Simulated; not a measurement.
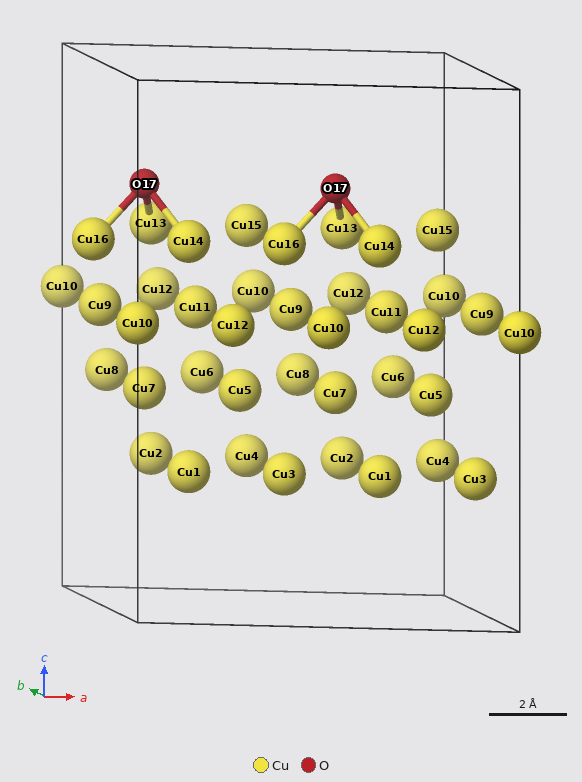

**Figure 1.** The structure as given in the input (ball-and-stick view of the 2 × 1 repeat of the cell, with the vacuum cut short, seen slightly off an axis; atoms are numbered from 1 in the order of the input). An atom can appear more than once, as a periodic image.

**Geometry relaxation, with input and output: Cu$_{16}$O (part 1 of 3)**

The run: geometry relaxation of Cu$_{16}$O (slab, 17 atoms in the cell). Method and program: DFT PBE+D3(BJ), scalar-relativistic, plane waves, PAW, no spin polarisation.

The structure derives from an entry of the Crystallography Open Database. The input holds or restrains some coordinates. Forces given for the steps count only the free coordinates. Figures and captions count atoms from 1; the log counts them from 0 in places.

**Output**
```
Engine: dft, aarch64-unknown-linux-gnu
Pseudopotentials: kind: paw
Pseudopotential: Cu, paw, valence charge 19, recommended cutoff 420 eV (normal), Cu.paw
Pseudopotential: O, paw, valence charge 6, recommended cutoff 420 eV (normal), O.paw
Functional definition: PBE
  parameter kappa = 0.804
  parameter beta = 0.06672455060314922
  exchange = pbe_x(kappa = kappa, mu = beta*pi^2/3)
  correlation = pbe_c(beta = beta)
Crystal: 17 atoms, lattice volume = 553.604 Å³
Basis set: ecut = 420 eV, 10903 PW (Γ), exchange–correlation on 72×72×360 points (8 copies of the dense FFT grid, shifted against one another)
Bands: 186, of which v1, the nominal top of the filled ones, is band 155 counted from 1 (154 counted from 0)
Symmetry: 6 space group operations
Space group: P3m1 (ITA 156), of the structure as read, at distance tolerance 8.2e-5 Å
k-points: 7 of 36 (time reversal used)
Non-local potential: Cu, projectors of the file, l = 0: 3, l = 1: 2, l = 2: 3, l = 3: 1
Non-local potential: O, projectors of the file, l = 0: 2, l = 1: 2, l = 2: 1
PAW form: soft (Blöchl's): semilocal exchange-correlation on the pseudo side does not see the compensation charge
PAW one-centre angular grid: Cu, 590 points (default); XC on 64 Gauss nodes
PAW one-centre angular grid: O, 110 points (default); XC on 64 Gauss nodes
Initial density: superposition of atomic densities (neutral atoms: chi_scale 0, normalization atom), corrected by the library's trained network
Initial wavefunctions: pseudopotential atomic-orbital guess
Functional: x = pbe(κ = 0.804, μ = 0.2195149727645171), c = pbe(β = 0.06672455060314922)
SCF iter   1: F=—  HF=-106572.482908 eV  |F-HF|=—  |Δ(HF+E_count)|=         —  Δρ=7.86e-3  dr2=1.85e0  ethr=1.77e-3  p=-0.213 e·Å  D=-6.96e-2 V/Å  ΔV_dip=1.75 eV  dr2_dipole=7.02e-1  V_vac-E_F(+/−)=6.39/4.64 eV  ⟨swp⟩=7.7  Hψ=5564  notcnv=0  defer=94
efield: sawtooth ramp at fractional position 0.9372 (placed from the atoms, in the widest stretch of the axis that holds none; the zero of the levels goes with the place), width 0.1000; the density the first Hamiltonian is built on has a dipole p = -0.213 e·Å; the dipole correction subtracts the counter field D = -6.96e-2 V/Å, which shifts the + side's vacuum level by +1.75 eV against the − side's; the planar-averaged density in the ramp window peaks in size at 6.4e-5 e/Å³
preconditioner: auto → LDOS  [metal: Δε(μ)=0.077 eV  Ē_g=8.834 eV  σ=0.100 eV  W_gap=0.38  n_scr=120 (ndim 8)  ℏωp=21.3 eV  f_vac=0.621  D(μ)=7.45/eV (n_scr^D=42)  β→1.0]
SCF iter   2: F=—  HF=-106572.487008 eV  |F-HF|=—  |Δ(HF+E_count)|=   4.10e-3  Δρ=6.13e-3  dr2=3.35e-1  ethr=5.98e-4  p=-0.141 e·Å  D=-4.61e-2 V/Å  ΔV_dip=1.16 eV  dr2_dipole=1.09e-1  V_vac-E_F(+/−)=6.16/5.00 eV  ⟨swp⟩=2.0  Hψ=1556  notcnv=0  defer=153
SCF iter   3: F=—  HF=-106572.460145 eV  |F-HF|=—  |Δ(HF+E_count)|=   2.69e-2  Δρ=1.44e-3  dr2=2.95e-2  ethr=1.08e-4  p=-0.166 e·Å  D=-5.44e-2 V/Å  ΔV_dip=1.37 eV  dr2_dipole=1.07e-2  V_vac-E_F(+/−)=6.24/4.87 eV  ⟨swp⟩=2.0  Hψ=1797  notcnv=0  defer=153
SCF iter   4: F=—  HF=-106572.460839 eV  |F-HF|=—  |Δ(HF+E_count)|=   6.94e-4  Δρ=1.15e-3  dr2=5.23e-3  ethr=9.53e-6  p=-0.173 e·Å  D=-5.64e-2 V/Å  ΔV_dip=1.42 eV  dr2_dipole=2.53e-4  V_vac-E_F(+/−)=6.23/4.81 eV  ⟨swp⟩=2.1  Hψ=1783  notcnv=0  defer=153
SCF iter   5: F=—  HF=-106572.460286 eV  |F-HF|=—  |Δ(HF+E_count)|=   5.52e-4  Δρ=2.86e-4  dr2=2.40e-4  ethr=1.69e-6  p=-0.172 e·Å  D=-5.63e-2 V/Å  ΔV_dip=1.42 eV  dr2_dipole=4.08e-6  V_vac-E_F(+/−)=6.24/4.82 eV  ⟨swp⟩=2.0  Hψ=1869  notcnv=0  defer=142
SCF iter   6: F=—  HF=-106572.460471 eV  |F-HF|=—  |Δ(HF+E_count)|=   1.84e-4  Δρ=1.80e-4  dr2=1.22e-4  ethr=7.74e-8  p=-0.173 e·Å  D=-5.64e-2 V/Å  ΔV_dip=1.42 eV  dr2_dipole=8.71e-8  V_vac-E_F(+/−)=6.23/4.82 eV  ⟨swp⟩=3.0  Hψ=2765  notcnv=0  defer=142
SCF iter   7: F=—  HF=-106572.460522 eV  |F-HF|=—  |Δ(HF+E_count)|=   5.12e-5  Δρ=8.19e-5  dr2=3.23e-5  ethr=3.95e-8  p=-0.172 e·Å  D=-5.64e-2 V/Å  ΔV_dip=1.42 eV  dr2_dipole=8.03e-7  V_vac-E_F(+/−)=6.24/4.82 eV  ⟨swp⟩=2.0  Hψ=1638  notcnv=0  defer=142
SCF iter   8: F=-106572.460554 eV  HF=-106572.460549 eV  |F-HF|=5.41e-6  |Δ(HF+E_count)|=   2.68e-5  Δρ=3.16e-5  dr2=7.53e-6  ethr=7.26e-9  p=-0.173 e·Å  D=-5.64e-2 V/Å  ΔV_dip=1.42 eV  dr2_dipole=4.21e-7  V_vac-E_F(+/−)=6.24/4.82 eV  ⟨swp⟩=25.7  Hψ=15386  notcnv=0
SCF 1 converged in 8 iterations: F = -106572.460554 eV  dr2 = 7.53e-6
  greatest PAW one-centre occupation: 1.000 electrons in one spin orbital (limit 2), on the Cu atom at site 14 (counted from 0), in its partial waves of l = 0
relax step   1: F+E_penalty+E_count = -106572.46055413 eV  Δ(F+E_penalty+E_count) = +0.000e0 eV  max|allowed force component| = 1.911e0 eV/Å  Δτ_max = 0.0000 Å  (8 SCF iters, dr2 threshold 2.25e-5 eV, accepted)
Initial density: handed on by an earlier stage of this run
Initial wavefunctions: those handed on with the density
iter 1 solved again at ethr=1.07e-5 eV; its pass at ethr=3.10e-3 eV (dr2=3.31e-2 eV) is discarded
SCF iter   1: F=—  HF=-106572.593477 eV  |F-HF|=—  |Δ(HF+E_count)|=         —  Δρ=3.01e-3  dr2=3.01e-2  ethr=1.07e-5  p=-0.173 e·Å  D=-5.64e-2 V/Å  ΔV_dip=1.42 eV  dr2_dipole=2.47e-3  V_vac-E_F(+/−)=6.23/4.81 eV  ⟨swp⟩=2.0  Hψ=3783  notcnv=0  defer=156
efield: sawtooth ramp at fractional position 0.9372 (handed on by an earlier solve), width 0.1000; the density the first Hamiltonian is built on has a dipole p = -0.173 e·Å; the dipole correction subtracts the counter field D = -5.64e-2 V/Å, which shifts the + side's vacuum level by +1.42 eV against the − side's; the planar-averaged density in the ramp window peaks in size at 2.3e-5 e/Å³
preconditioner: auto → LDOS  [metal: Δε(μ)=0.081 eV  Ē_g=8.899 eV  σ=0.100 eV  W_gap=0.39  n_scr=120 (ndim 8)  ℏωp=21.3 eV  f_vac=0.622  D(μ)=8.44/eV (n_scr^D=54)  β→1.0]
SCF iter   2: F=—  HF=-106572.587967 eV  |F-HF|=—  |Δ(HF+E_count)|=   5.51e-3  Δρ=1.38e-3  dr2=9.38e-3  ethr=9.69e-6  p=-0.141 e·Å  D=-4.61e-2 V/Å  ΔV_dip=1.16 eV  dr2_dipole=2.22e-4  V_vac-E_F(+/−)=5.97/4.81 eV  ⟨swp⟩=3.0  Hψ=2424  notcnv=0  defer=156
SCF iter   3: F=—  HF=-106572.586707 eV  |F-HF|=—  |Δ(HF+E_count)|=   1.26e-3  Δρ=6.98e-4  dr2=3.45e-3  ethr=3.03e-6  p=-0.158 e·Å  D=-5.15e-2 V/Å  ΔV_dip=1.30 eV  dr2_dipole=6.37e-4  V_vac-E_F(+/−)=6.10/4.81 eV  ⟨swp⟩=3.0  Hψ=2369  notcnv=0  defer=156
SCF iter   4: F=—  HF=-106572.586080 eV  |F-HF|=—  |Δ(HF+E_count)|=   6.26e-4  Δρ=3.04e-4  dr2=9.20e-4  ethr=1.11e-6  p=-0.154 e·Å  D=-5.03e-2 V/Å  ΔV_dip=1.27 eV  dr2_dipole=2.04e-4  V_vac-E_F(+/−)=6.08/4.81 eV  ⟨swp⟩=2.0  Hψ=1802  notcnv=0  defer=156
SCF iter   5: F=—  HF=-106572.586029 eV  |F-HF|=—  |Δ(HF+E_count)|=   5.19e-5  Δρ=1.04e-4  dr2=1.72e-4  ethr=2.97e-7  p=-0.153 e·Å  D=-5.00e-2 V/Å  ΔV_dip=1.26 eV  dr2_dipole=3.90e-5  V_vac-E_F(+/−)=6.07/4.81 eV  ⟨swp⟩=2.0  Hψ=1754  notcnv=0  defer=156
SCF iter   6: F=—  HF=-106572.586061 eV  |F-HF|=—  |Δ(HF+E_count)|=   3.23e-5  Δρ=1.25e-4  dr2=5.56e-5  ethr=3.23e-8  p=-0.153 e·Å  D=-5.00e-2 V/Å  ΔV_dip=1.26 eV  dr2_dipole=9.09e-7  V_vac-E_F(+/−)=6.07/4.81 eV  ⟨swp⟩=20.4  Hψ=14064  notcnv=0
SCF iter   7: F=-106572.586064 eV  HF=-106572.586058 eV  |F-HF|=5.35e-6  |Δ(HF+E_count)|=   2.66e-6  Δρ=2.16e-5  dr2=2.74e-6  ethr=1.79e-8  p=-0.153 e·Å  D=-5.00e-2 V/Å  ΔV_dip=1.26 eV  dr2_dipole=1.90e-7  V_vac-E_F(+/−)=6.07/4.81 eV  ⟨swp⟩=16.1  Hψ=13711  notcnv=0
SCF 2 converged in 7 iterations: F = -106572.586064 eV  dr2 = 2.74e-6
[... from here on the iterations of each SCF are left out, up to the last one ...]
relax step   2: F+E_penalty+E_count = -106572.58606359 eV  Δ(F+E_penalty+E_count) = -1.255e-1 eV  max|allowed force component| = 1.339e0 eV/Å  Δτ_max = 0.0637 Å  (7 SCF iters, dr2 threshold 1.00e-4 eV, accepted)
efield: sawtooth ramp at fractional position 0.9372 (handed on by an earlier solve), width 0.1000; the density the first Hamiltonian is built on has a dipole p = -0.153 e·Å; the dipole correction subtracts the counter field D = -5.00e-2 V/Å, which shifts the + side's vacuum level by +1.26 eV against the − side's; the planar-averaged density in the ramp window peaks in size at 2.2e-5 e/Å³
preconditioner: auto → LDOS  [metal: Δε(μ)=0.062 eV  Ē_g=8.907 eV  σ=0.100 eV  W_gap=0.33  n_scr=120 (ndim 8)  ℏωp=21.3 eV  f_vac=0.623  D(μ)=7.83/eV (n_scr^D=42)  β→1.0]
SCF 3 converged in 7 iterations: F = -106572.709057 eV  dr2 = 1.59e-5
  Residual-converged pass: ⟨swp⟩=1.3  Hψ=1332  notcnv=0  max |occ|·‖R‖ = 7.0e-9 eV (tolerance 1.0e-8 eV)  dr2=1.59e-5  dr2_onsite=2.37e-6  max |Δocc| = 1.1e-11
relax step   3: F+E_penalty+E_count = -106572.70905650 eV  Δ(F+E_penalty+E_count) = -1.230e-1 eV  max|allowed force component| = 2.101e-1 eV/Å  Δτ_max = 0.1219 Å  (7 SCF iters, dr2 threshold 1.00e-4 eV, accepted)
efield: sawtooth ramp at fractional position 0.9372 (handed on by an earlier solve), width 0.1000; the density the first Hamiltonian is built on has a dipole p = -0.112 e·Å; the dipole correction subtracts the counter field D = -3.66e-2 V/Å, which shifts the + side's vacuum level by +0.92 eV against the − side's; the planar-averaged density in the ramp window peaks in size at 2.2e-5 e/Å³
preconditioner: auto → LDOS  [metal: Δε(μ)=0.049 eV  Ē_g=8.862 eV  σ=0.100 eV  W_gap=0.26  n_scr=120 (ndim 8)  ℏωp=21.3 eV  f_vac=0.622  D(μ)=7.95/eV (n_scr^D=42)  β→1.0]
SCF 4 converged in 6 iterations: F = -106572.710811 eV  dr2 = 1.48e-6
relax step   4: F+E_penalty+E_count = -106572.71081105 eV  Δ(F+E_penalty+E_count) = -1.755e-3 eV  max|allowed force component| = 1.460e-1 eV/Å  Δτ_max = 0.0210 Å  (6 SCF iters, dr2 threshold 2.76e-6 eV, accepted)
efield: sawtooth ramp at fractional position 0.9372 (handed on by an earlier solve), width 0.1000; the density the first Hamiltonian is built on has a dipole p = -0.118 e·Å; the dipole correction subtracts the counter field D = -3.87e-2 V/Å, which shifts the + side's vacuum level by +0.97 eV against the − side's; the planar-averaged density in the ramp window peaks in size at 2.2e-5 e/Å³
preconditioner: auto → LDOS  [metal: Δε(μ)=0.057 eV  Ē_g=8.873 eV  σ=0.100 eV  W_gap=0.30  n_scr=120 (ndim 8)  ℏωp=21.3 eV  f_vac=0.623  D(μ)=7.84/eV (n_scr^D=42)  β→1.0]
SCF 5 converged in 6 iterations: F = -106572.712376 eV  dr2 = 5.12e-7
relax step   5: F+E_penalty+E_count = -106572.71237573 eV  Δ(F+E_penalty+E_count) = -1.565e-3 eV  max|allowed force component| = 5.450e-3 eV/Å  Δτ_max = 0.0078 Å  (6 SCF iters, dr2 threshold 1.33e-6 eV, accepted)
iter 1 solved again at ethr=1.64e-10 eV; its pass at ethr=3.10e-3 eV (dr2=5.08e-7 eV) is discarded
SCF iter   1: F=—  HF=-106572.712355 eV  |F-HF|=—  |Δ(HF+E_count)|=         —  Δρ=1.10e-5  dr2=5.09e-7  ethr=1.64e-10  p=-0.118 e·Å  D=-3.85e-2 V/Å  ΔV_dip=0.97 eV  dr2_dipole=1.54e-9  V_vac-E_F(+/−)=5.76/4.79 eV  ⟨swp⟩=1.0  Hψ=3052  notcnv=0
efield: sawtooth ramp at fractional position 0.9372 (handed on by an earlier solve), width 0.1000; the density the first Hamiltonian is built on has a dipole p = -0.118 e·Å; the dipole correction subtracts the counter field D = -3.85e-2 V/Å, which shifts the + side's vacuum level by +0.97 eV against the − side's; the planar-averaged density in the ramp window peaks in size at 2.2e-5 e/Å³
preconditioner: auto → LDOS  [metal: Δε(μ)=0.054 eV  Ē_g=8.875 eV  σ=0.100 eV  W_gap=0.29  n_scr=120 (ndim 8)  ℏωp=21.3 eV  f_vac=0.623  D(μ)=7.86/eV (n_scr^D=42)  β→1.0]
SCF iter   2: F=—  HF=-106572.712377 eV  |F-HF|=—  |Δ(HF+E_count)|=   2.11e-5  Δρ=2.80e-5  dr2=2.53e-6  ethr=1.64e-10  p=-0.118 e·Å  D=-3.85e-2 V/Å  ΔV_dip=0.97 eV  dr2_dipole=2.71e-8  V_vac-E_F(+/−)=5.76/4.79 eV  ⟨swp⟩=2.1  Hψ=2237  notcnv=0
SCF iter   3: F=-106572.712376 eV  HF=-106572.712376 eV  |F-HF|=1.76e-8  |Δ(HF+E_count)|=   4.19e-7  Δρ=4.15e-6  dr2=6.53e-8  ethr=3.23e-11  p=-0.118 e·Å  D=-3.85e-2 V/Å  ΔV_dip=0.97 eV  dr2_dipole=1.65e-9  V_vac-E_F(+/−)=5.76/4.79 eV  ⟨swp⟩=13.4  Hψ=11061  notcnv=0
SCF 6 converged in 3 iterations: F = -106572.712376 eV  dr2 = 6.53e-8
relax step   6: F+E_penalty+E_count = -106572.71237617 eV  Δ(F+E_penalty+E_count) = -4.423e-7 eV  max|allowed force component| = 5.456e-3 eV/Å  Δτ_max = 0.0000 Å  (3 SCF iters, accepted)
```

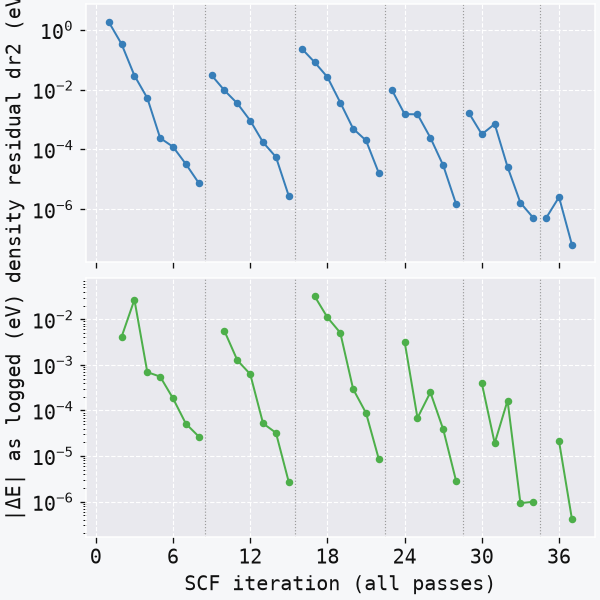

**Figure 2.** Convergence of the self-consistent field: density residual dr2 and size of the energy change against the SCF iteration. The dotted lines part the SCF passes of the relaxation: geometry steps, rejected trials and re-solves on a re-selected basis. The 6 passes take 3 to 8 iterations each, 37 in all.

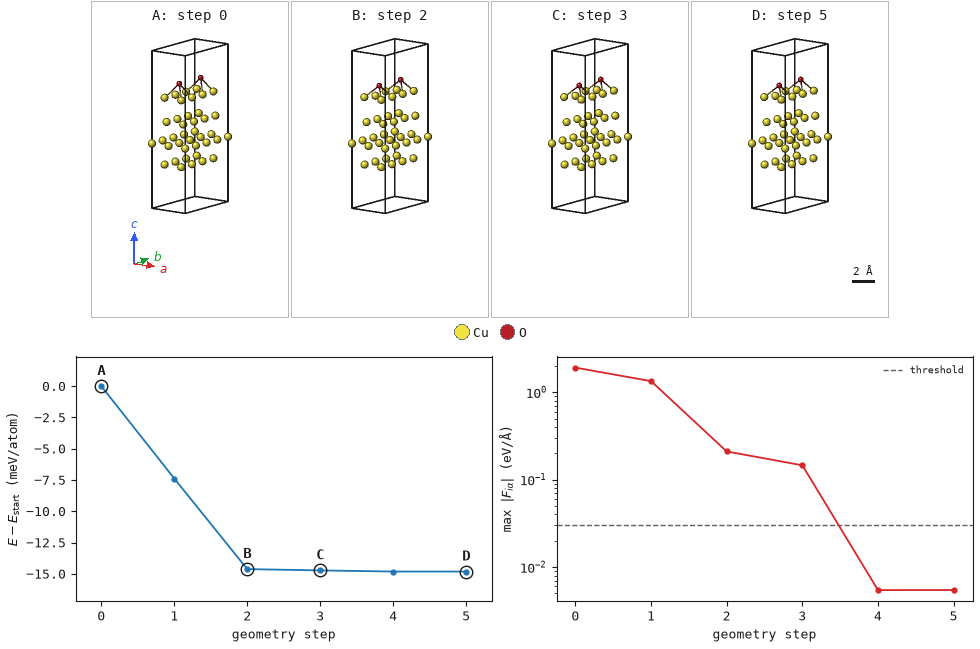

**Figure 3.** Frames of the restrained relaxation (ball-and-stick view of the 1 × 2 repeat of the cell, with the vacuum cut short (origin shifted), seen slightly off an axis) above the curves, on which the letters mark them (the first geometry is step 0 here and step 1 in the log).

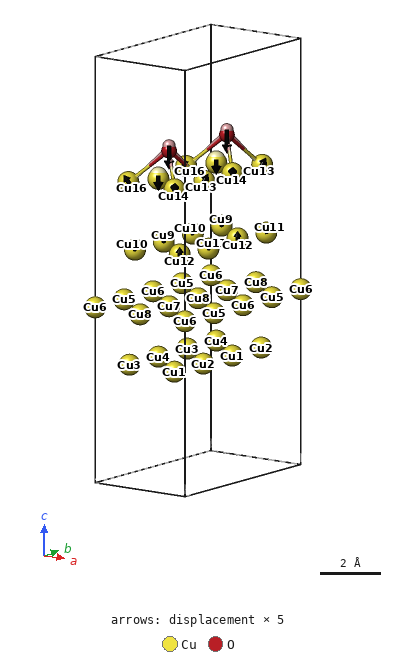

**Figure 4.** Start (faint) and end (solid) with the displacements as black arrows, magnified 5 times (ball-and-stick view of the 1 × 2 repeat of the cell, with the vacuum cut short (origin shifted), seen slightly off an axis). O17 moves most: 0.16 Å. By element the largest moves are O 0.16 Å, Cu 0.11 Å. The cell stays as it was. Among the contacts that change: Cu13–O17 1.991 → 1.879 Å. Among the angles that change: Cu13–O17–Cu14 78.5° → 87.2°. Over 5 geometry steps the energy falls by 14.8 meV per atom. Largest force component: 1.9 eV/Å at the start, 0.0055 eV/Å at the end. (Atoms are counted from 1 in the order of the input.)

Run time: the PBE+D3(BJ) relaxation behind this (17 atoms in its input) took 3.1 min (wall time) on 4 threads of Arm Neoverse V1, with a peak memory of 2.3 GiB. Launch command: `dft run input.yaml --threads 4 --pin off --max-ram 10240MiB --backend cpu --events-out ev --progress --plain --runs-dir out`. The host was shared, so the time is rough. The program was a development build.
